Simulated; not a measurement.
**MgH18C2S2N2O12 (MgH10C2S2N2O8 with H2O): loss of molecules**

Aim: for MgH18C2S2N2O12 (MgH10C2S2N2O8 with H2O), find what it costs to lose its H2O.

Program: an electronic-structure code. Level of theory: DFT PBE+D3(BJ), scalar-relativistic, plane waves, PAW. These are calculated values, not measurements.

5 further runs of the same task are left out: 5 set aside as unsound or not needed.

## Step 1: The structure to begin with

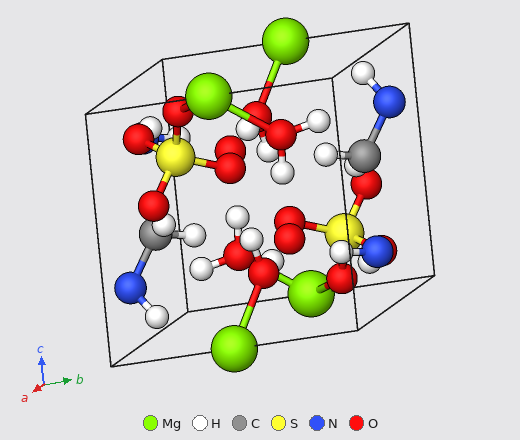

The starting structure, seen slightly off an axis (magnesium green, hydrogen white, carbon grey, sulfur yellow, nitrogen blue, oxygen red). Atoms on the faces are drawn again on the opposite ones.

Coordinates:

```
Mg H C S N O
1.0
     6.79236    0.00501    0.03625
     1.28760    6.93732    0.04388
     2.22571    1.54243    6.70410
Mg H C S N O
1 18 2 2 2 12
Direct
  0.00000 0.50000 0.00000
  0.74455 0.11957 0.12536
  0.25545 0.88043 0.87464
  0.58593 0.93964 0.19125
  0.41407 0.06036 0.80875
  0.79815 0.90009 0.28146
  0.20185 0.09991 0.71854
  0.43075 0.19796 0.36869
  0.56925 0.80204 0.63131
  0.65022 0.15326 0.46441
  0.34978 0.84674 0.53559
  0.05285 0.25389 0.34945
  0.94715 0.74611 0.65055
  0.16923 0.12769 0.18889
  0.83077 0.87231 0.81111
  0.40730 0.44745 0.74919
  0.59270 0.55255 0.25081
  0.25052 0.47017 0.62651
  0.74948 0.52983 0.37349
  0.54914 0.08361 0.41654
  0.45086 0.91639 0.58346
  0.20092 0.72350 0.25221
  0.79908 0.27650 0.74779
  0.67845 0.00416 0.24194
  0.32155 0.99584 0.75806
  0.08342 0.25467 0.20613
  0.91658 0.74533 0.79387
  0.25853 0.43800 0.76575
  0.74147 0.56200 0.23425
  0.32502 0.55078 0.34895
  0.67498 0.44922 0.65105
  0.99418 0.76285 0.39583
  0.00582 0.23715 0.60417
  0.31734 0.90247 0.18192
  0.68266 0.09753 0.81808
  0.16659 0.68381 0.07046
  0.83341 0.31619 0.92954
```

This cell was relaxed beforehand with the same method: volume 8.51 Å³/atom, gap on the mesh 5.62 eV.

Its energy, with the smearing taken to zero, is -12102.2225 eV for the 37-atom cell on a 4×4×4 mesh; differences below count from it.

## Step 2: Case: 2 of 4 H2O taken out

What is left holds 1 Mg, 14 H, 2 C, 2 S, 2 N, 10 O; the cell stays neutral.

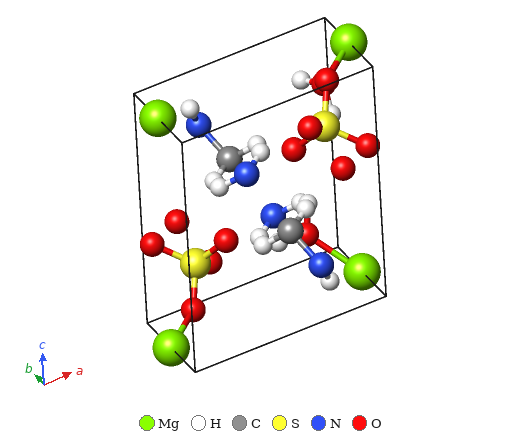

As built, seen slightly off an axis (magnesium green, hydrogen white, carbon grey, sulfur yellow, nitrogen blue, oxygen red). One cell is drawn; atoms on the faces stand again on the opposite ones.

## Step 3: The cell as left, frozen

The input, input.yaml:

```yaml
crystal:
  lattice:
    - [6.7923556429, 0.0050057355, 0.0362485214]
    - [1.2875976344, 6.9373202614, 0.0438799775]
    - [2.2257104691, 1.5424277961, 6.7040978557]
  atoms:
    - { symbol: Mg, position: [0.0, 0.5, 0.0] }
    - { symbol: H, position: [0.7445546475, 0.1195679214, 0.125355013] }
    - { symbol: H, position: [0.2554453525, 0.8804320786, 0.874644987] }
    - { symbol: H, position: [0.5859282231, 0.9396353151, 0.1912488967] }
    - { symbol: H, position: [0.4140717769, 0.0603646849, 0.8087511033] }
    - { symbol: H, position: [0.7981477668, 0.9000904485, 0.2814608129] }
    - { symbol: H, position: [0.2018522332, 0.0999095515, 0.7185391871] }
    - { symbol: H, position: [0.4307480522, 0.1979581354, 0.3686909662] }
    - { symbol: H, position: [0.5692519478, 0.8020418646, 0.6313090338] }
    - { symbol: H, position: [0.6502216047, 0.1532620238, 0.4644077624] }
    - { symbol: H, position: [0.3497783953, 0.8467379762, 0.5355922376] }
    - { symbol: H, position: [0.9471481612, 0.746113177, 0.6505538478] }
    - { symbol: H, position: [0.8307724819, 0.8723064607, 0.8111072825] }
    - { symbol: H, position: [0.5926983306, 0.5525513894, 0.2508050165] }
    - { symbol: H, position: [0.7494813367, 0.5298280771, 0.3734885929] }
    - { symbol: C, position: [0.549143681, 0.0836059489, 0.4165380537] }
    - { symbol: C, position: [0.450856319, 0.9163940511, 0.5834619463] }
    - { symbol: S, position: [0.2009153414, 0.7235046349, 0.2522141784] }
    - { symbol: S, position: [0.7990846586, 0.2764953651, 0.7477858216] }
    - { symbol: "N", position: [0.6784513085, 0.0041593498, 0.2419376393] }
    - { symbol: "N", position: [0.3215486915, 0.9958406502, 0.7580623607] }
    - { symbol: O, position: [0.9165794697, 0.7453263922, 0.7938666355] }
    - { symbol: O, position: [0.7414710837, 0.5619967775, 0.2342542105] }
    - { symbol: O, position: [0.3250160022, 0.5507823438, 0.3489522387] }
    - { symbol: O, position: [0.6749839978, 0.4492176562, 0.6510477613] }
    - { symbol: O, position: [0.9941830338, 0.7628516424, 0.3958340349] }
    - { symbol: O, position: [0.0058169662, 0.2371483576, 0.6041659651] }
    - { symbol: O, position: [0.317336611, 0.9024659709, 0.1819185741] }
    - { symbol: O, position: [0.682663389, 0.0975340291, 0.8180814259] }
    - { symbol: O, position: [0.1665863462, 0.6838094465, 0.0704599396] }
    - { symbol: O, position: [0.8334136538, 0.3161905535, 0.9295400604] }
basis:
  ecutwfc: 420
kpoints:
  mp_grid: { grid: [4, 4, 4] }
hamiltonian:
  xc: pbe
  dispersion: d3bj
scf:
  occupations: { method: gaussian, width: 0.02 }
output:
  forces: true
  stress: true
  eigenvalues: true
  write_density: true
  write_potential: true
  elf: true
  volumetric_format: npy
```

Launch:

```bash
dft run input.yaml --threads 8 --pin off --max-ram 16384MiB --backend cpu --events-out ev --progress --plain --runs-dir out
```

Output:

```text
Warning: RAYON_NUM_THREADS=8 ignored (pool sized by the plan → 8); use --threads N
Engine: dft, aarch64-unknown-linux-gnu
Pseudopotentials: kind: paw
Pseudopotential: Mg, paw, valence charge 10, recommended cutoff 420 eV (normal), Mg.paw
Pseudopotential: H, paw, valence charge 1, recommended cutoff 420 eV (normal), H.paw
Pseudopotential: C, paw, valence charge 4, recommended cutoff 420 eV (normal), C.paw
Pseudopotential: S, paw, valence charge 6, recommended cutoff 420 eV (normal), S.paw
Pseudopotential: N, paw, valence charge 5, recommended cutoff 420 eV (normal), N.paw
Pseudopotential: O, paw, valence charge 6, recommended cutoff 420 eV (normal), O.paw
Functional definition: PBE
  parameter kappa = 0.804
  parameter beta = 0.06672455060314922
  exchange = pbe_x(kappa = kappa, mu = beta*pi^2/3)
  correlation = pbe_c(beta = beta)
Crystal: 31 atoms, lattice volume = 314.912 Å³
Basis set: ecut = 420 eV, 6145 PW (Γ), exchange–correlation on 96×96×100 points (8 copies of the dense FFT grid, shifted against one another)
Bands: 88, of which v1, the nominal top of the filled ones, is band 57 counted from 1 (56 counted from 0)
Symmetry: 1 space group operations
Space group: P1 (ITA 1), of the structure as read, at distance tolerance 6.8e-5 Å
k-points: 36 of 64 (time reversal used)
Non-local potential: Mg, projectors of the file, l = 0: 3, l = 1: 2, l = 2: 1
Non-local potential: H, projectors of the file, l = 0: 2, l = 1: 1
Non-local potential: C, projectors of the file, l = 0: 2, l = 1: 2, l = 2: 1
Non-local potential: S, projectors of the file, l = 0: 2, l = 1: 2, l = 2: 2
Non-local potential: N, projectors of the file, l = 0: 2, l = 1: 2, l = 2: 1
Non-local potential: O, projectors of the file, l = 0: 2, l = 1: 2, l = 2: 1
PAW form: soft (Blöchl's): semilocal exchange-correlation on the pseudo side does not see the compensation charge
PAW one-centre angular grid: Mg, 110 points (default); XC on 64 Gauss nodes
PAW one-centre angular grid: H, 110 points (default); XC on 64 Gauss nodes
PAW one-centre angular grid: C, 110 points (default); XC on 64 Gauss nodes
PAW one-centre angular grid: S, 110 points (default); XC on 64 Gauss nodes
PAW one-centre angular grid: N, 110 points (default); XC on 64 Gauss nodes
PAW one-centre angular grid: O, 110 points (default); XC on 64 Gauss nodes
Initial density: superposition of atomic densities (neutral atoms: chi_scale 0, normalization atom), corrected by the library's trained network
Initial wavefunctions: pseudopotential atomic-orbital guess
Functional: x = pbe(κ = 0.804, μ = 0.2195149727645171), c = pbe(β = 0.06672455060314922)
SCF iter   1: F=—  HF=-10900.204579 eV  |F-HF|=—  |Δ(HF+E_count)|=         —  Δρ=3.71e-3  dr2=5.80e-2  ethr=1.77e-3  ⟨swp⟩=6.0  Hψ=14999  notcnv=0  defer=223
preconditioner: auto → Resta (q_TF=auto, 2.303 Å⁻¹)  ε∞=2.6  [insulator: Δε(μ)=3.680 eV  Ē_g=17.048 eV  σ=0.020 eV  W_gap=1.00  n_scr=62 (ndim 8)  ℏωp=21.5 eV  f_vac=0.218  D(μ)=0.00/eV (n_scr^D=0)  ε∞_Penn≈2.6]
SCF iter   2: F=—  HF=-10900.180276 eV  |F-HF|=—  |Δ(HF+E_count)|=   2.43e-2  Δρ=1.87e-3  dr2=1.26e-2  ethr=5.09e-5  ⟨swp⟩=2.8  Hψ=5370  notcnv=0  defer=930
SCF iter   3: F=—  HF=-10900.183358 eV  |F-HF|=—  |Δ(HF+E_count)|=   3.08e-3  Δρ=8.56e-4  dr2=3.74e-3  ethr=1.11e-5  ⟨swp⟩=2.0  Hψ=4179  notcnv=0  defer=930
SCF iter   4: F=—  HF=-10900.183732 eV  |F-HF|=—  |Δ(HF+E_count)|=   3.73e-4  Δρ=3.43e-4  dr2=4.39e-4  ethr=3.28e-6  ⟨swp⟩=2.0  Hψ=3676  notcnv=0  defer=930
SCF iter   5: F=—  HF=-10900.183787 eV  |F-HF|=—  |Δ(HF+E_count)|=   5.56e-5  Δρ=1.42e-4  dr2=8.04e-5  ethr=3.85e-7  ⟨swp⟩=2.0  Hψ=4087  notcnv=0  defer=930
SCF iter   6: F=—  HF=-10900.183851 eV  |F-HF|=—  |Δ(HF+E_count)|=   6.40e-5  Δρ=6.69e-5  dr2=1.30e-5  ethr=7.06e-8  ⟨swp⟩=2.0  Hψ=4550  notcnv=0  defer=930
SCF iter   7: F=—  HF=-10900.183853 eV  |F-HF|=—  |Δ(HF+E_count)|=   2.03e-6  Δρ=2.14e-5  dr2=1.49e-6  ethr=1.14e-8  ⟨swp⟩=2.0  Hψ=4188  notcnv=0  defer=930
SCF iter   8: F=—  HF=-10900.183855 eV  |F-HF|=—  |Δ(HF+E_count)|=   1.24e-6  Δρ=9.12e-6  dr2=2.65e-7  ethr=1.31e-9  ⟨swp⟩=2.0  Hψ=3925  notcnv=0  defer=930
SCF iter   9: F=-10900.183855 eV  HF=-10900.183855 eV  |F-HF|=1.36e-9  |Δ(HF+E_count)|=   9.03e-8  Δρ=3.55e-6  dr2=3.87e-8  ethr=8.77e-11  ⟨swp⟩=18.4  Hψ=27428  notcnv=0
SCF 1 converged in 9 iterations: F = -10900.183855 eV  dr2 = 3.87e-8
SCF converged after 9 iterations
Free energy (F): -10900.183855 eV
Harris-Foulkes:  -10900.183855 eV  (|F-HF|=1.36e-9)
Internal energy: -10900.183855 eV  (E = F + TS)
E sigma→0 (E₀):  -10900.183855 eV
Fermi energy:    2.739174 eV
--- Per-component energies (eV) ---
  E_band       = -1128.787121
  E_kinetic    = 2716.041303
  E_local      = -9560.464169  (includes V_loc(G=0)·N_el)
  E_nonlocal   = 796.467199
  E_hartree    = 3487.492127
  E_xc         = -1304.061976
  E_vxc        = -1589.454131  (∫ρ·V_xc dr)
  E_paw        = -3542.078300  (= ΣΔE_a)
  E_vpaw       = -466.365373  (= ΣTr[D̂ρ^β])
  E_aug_tail   = 0.007510  (compensation charges beyond the density's cutoff)
  E_ewald      = -3491.377089
  E_disp       = -2.210460  (pairwise vdW)
  E_smearing   = -0.000000  (= −TS)
  E_closure    = 0.000000  (closes the sum)
  Σ components = -10900.183855   (vs F -10900.183855, Δ=0.00e0)
--- Forces (eV/Å), atoms counted from 1 ---
  atom   1  Mg    -1.34653831     1.56048792     0.16313211
  atom   2  H     -0.14236080    -0.11717370     0.05257848
  atom   3  H      0.07767737     0.11752165    -0.01970976
  atom   4  H     -0.14289851    -0.00256017    -0.03381481
  atom   5  H      0.15675409    -0.10928184     0.06600639
  atom   6  H      0.07572048    -0.04904228     0.05634604
  atom   7  H     -0.30301367     0.02203120    -0.22384150
  atom   8  H     -0.03402886     0.00789012     0.05071858
  atom   9  H     -0.01643831    -0.03395662     0.01796204
  atom  10  H      0.02440387     0.02347434     0.04991493
  atom  11  H     -0.01647116    -0.00734764    -0.04327520
  atom  12  H     -0.03285616    -0.07958594    -0.25518413
  atom  13  H     -0.00301406     0.27146542     0.09655727
  atom  14  H     -0.38457172    -0.02439401     0.07209657
  atom  15  H      0.08941878    -0.01189776     0.33520336
  atom  16  C     -0.06170011     0.04218579    -0.01296778
  atom  17  C      0.03446787    -0.01640148    -0.05321443
  atom  18  S      1.83679084     0.63618977     1.24591043
  atom  19  S     -0.39854956     0.00520055    -2.58879393
  atom  20  N      0.05258198     0.00512231    -0.01253123
  atom  21  N      0.06982142     0.09971584     0.07902612
  atom  22  O      0.41490433    -0.64121316     0.09500197
  atom  23  O      0.59249716    -0.45922538    -0.35034540
  atom  24  O     -0.20628499     0.04476973    -0.34581399
  atom  25  O      0.18844761    -0.29997350     0.47570007
  atom  26  O     -0.31085482    -0.01360215    -0.10415943
  atom  27  O     -0.06454527    -0.00366053     0.56152770
  atom  28  O     -0.49530421    -0.28527243    -0.11922819
  atom  29  O     -0.04906232    -0.20112269     0.39846702
  atom  30  O     -0.98756504    -1.16316757    -1.01775033
  atom  31  O      1.38245909     0.68292772     1.36453700
  max |Σ_I F_I| component: 1.13e-4 eV/Å
--- Stress (GPa, compression-positive) ---
       -2.041826       0.101525      -0.064533
        0.101525      -1.794054       0.237890
       -0.064533       0.237889       0.346671
  P = ⅓ Tr σ = -1.1631 GPa (-11.631 kbar)
--- Band table (eV; the first three rows and the last of 36) ---
  k-point 0: bands = ["-74.2640", "-41.0509", "-41.0350", "-40.9537", "-21.7353", "-21.6988", "-18.6913", "-18.5846", "-17.9794", "-17.9436", "-17.6958", "-17.4780", "-17.4247", "-17.2235", "-17.1374", "-17.0862", "-11.9875", "-9.2634", "-7.9282", "-7.8001", "-7.3994", "-7.0971", "-6.8724", "-6.7442", "-6.5293", "-6.3744", "-5.6392", "-5.2470", "-4.9107", "-4.8207", "-4.7622", "-4.5211", "-4.3881", "-4.2748", "-3.9280", "-3.6741", "-3.6134", "-2.8813", "-2.3125", "-2.1224", "-1.8671", "-1.8412", "-1.6018", "-1.4510", "-1.3304", "-1.3188", "-1.2380", "-1.1350", "-0.9912", "-0.9510", "-0.7553", "0.1840", "0.3583", "0.5106", "0.5424", "0.7071", "0.8720", "4.5270", "7.0810", "7.3223", "8.3549", "8.5323", "8.6435", "8.8600", "9.0735", "9.0927", "9.2466", "9.5500", "9.5920", "9.7434", "10.0141", "10.0923", "10.3101", "10.4338", "10.5808", "10.7531", "10.8893", "10.9932", "11.1663", "11.4067", "11.5930", "11.7527", "11.9613", "12.0676", "12.1867", "12.2477", "12.6323", "12.7921"]
  k-point 1: bands = ["-74.2640", "-41.0509", "-41.0350", "-40.9537", "-21.7310", "-21.7021", "-18.7017", "-18.5896", "-17.9942", "-17.9371", "-17.6472", "-17.4819", "-17.4193", "-17.2540", "-17.1436", "-17.0761", "-11.9831", "-9.2661", "-7.9521", "-7.8574", "-7.3958", "-7.0292", "-6.8590", "-6.7238", "-6.4927", "-6.3834", "-5.6325", "-5.2944", "-4.9532", "-4.8193", "-4.6777", "-4.6029", "-4.3484", "-4.2882", "-4.0130", "-3.7340", "-3.5122", "-2.7570", "-2.3583", "-2.0672", "-1.9302", "-1.8294", "-1.7258", "-1.4269", "-1.3556", "-1.3254", "-1.2368", "-1.1065", "-0.9988", "-0.9399", "-0.7570", "0.2408", "0.3665", "0.5086", "0.5412", "0.6934", "0.8812", "4.6194", "6.9532", "7.4165", "8.2036", "8.4579", "8.6260", "8.8088", "9.0352", "9.3248", "9.3786", "9.4445", "9.6624", "9.7741", "9.9908", "10.1685", "10.2278", "10.4454", "10.5743", "10.6668", "10.9209", "10.9994", "11.1281", "11.3809", "11.5930", "11.6545", "11.9429", "12.0944", "12.2325", "12.5608", "12.7056", "12.8631"]
  k-point 2: bands = ["-74.2640", "-41.0509", "-41.0350", "-40.9537", "-21.7254", "-21.7067", "-18.7114", "-18.5953", "-18.0013", "-17.9372", "-17.5815", "-17.4888", "-17.4271", "-17.2876", "-17.1481", "-17.0662", "-11.9786", "-9.2691", "-7.9694", "-7.9157", "-7.3971", "-6.9353", "-6.8516", "-6.6938", "-6.4931", "-6.3874", "-5.6454", "-5.3181", "-4.9363", "-4.8251", "-4.7135", "-4.5093", "-4.4528", "-4.3023", "-4.0697", "-3.7389", "-3.4328", "-2.6878", "-2.3271", "-2.0225", "-1.9852", "-1.9197", "-1.7231", "-1.4960", "-1.3708", "-1.3139", "-1.2333", "-1.0899", "-0.9890", "-0.9573", "-0.7389", "0.3186", "0.3548", "0.4903", "0.5529", "0.6825", "0.8892", "4.7187", "6.8410", "7.4617", "8.1587", "8.4177", "8.4838", "8.8888", "9.0450", "9.2547", "9.3691", "9.6605", "9.7394", "9.7775", "9.9354", "10.1718", "10.2945", "10.4343", "10.4932", "10.6431", "10.6979", "11.1071", "11.2442", "11.4353", "11.5813", "11.8392", "11.8788", "12.1753", "12.2078", "12.5200", "12.5806", "12.7573"]
  k-point 35: bands = ["-74.2640", "-41.0509", "-41.0350", "-40.9537", "-21.7232", "-21.7031", "-18.7283", "-18.6170", "-17.9867", "-17.9092", "-17.6647", "-17.5732", "-17.3590", "-17.2422", "-17.1618", "-16.9924", "-11.9819", "-9.2503", "-8.1312", "-8.0454", "-7.2175", "-6.9929", "-6.8119", "-6.6990", "-6.5245", "-6.1726", "-5.3338", "-5.3163", "-5.2177", "-4.9411", "-4.7350", "-4.6130", "-4.3216", "-4.1265", "-4.0163", "-3.7328", "-3.5489", "-2.9446", "-2.2871", "-2.1922", "-1.9272", "-1.7940", "-1.6028", "-1.4561", "-1.4075", "-1.3531", "-1.2820", "-1.1951", "-1.1019", "-0.8738", "-0.7160", "0.3204", "0.3709", "0.5075", "0.5198", "0.7443", "0.9466", "4.9830", "7.4825", "7.6754", "7.7800", "7.8640", "8.4523", "8.8113", "8.9055", "9.0409", "9.3443", "9.4528", "9.5642", "9.7238", "9.9059", "10.1404", "10.1854", "10.3638", "10.4061", "10.6520", "10.9614", "11.1360", "11.3264", "11.5978", "11.7411", "11.9235", "12.0428", "12.2408", "12.3820", "12.4438", "12.6510", "12.8336"]
```

Run time: 22 s. Hardware: 8 threads of Arm Neoverse V1, shared host; peak memory 1.8 GiB.

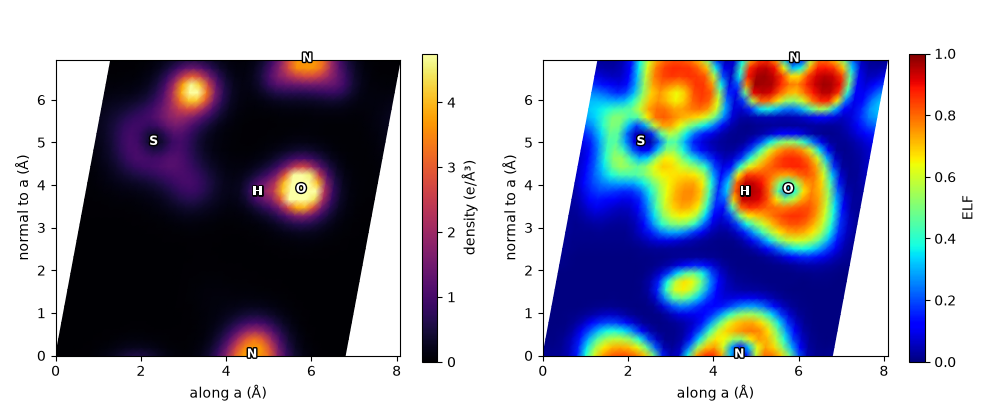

Density (left) and ELF (right) in a lattice plane of the grid's cell (edges 6.79 and 7.06 Å, at 0.234 of the third edge), which holds H and S and N and O. Only atoms in the plane are labelled; the density scale stops at 4.75 e/Å³. Both are smooth fields of the valence electrons: close to the nuclei they are not physical.

Outside the cores ELF peaks at 1.00 at H; 0.95 on the C–C line, 0.7 Å from C; 0.92 on the C–N line, 0.7 Å from C.

(Continued in part 2 of 3.)
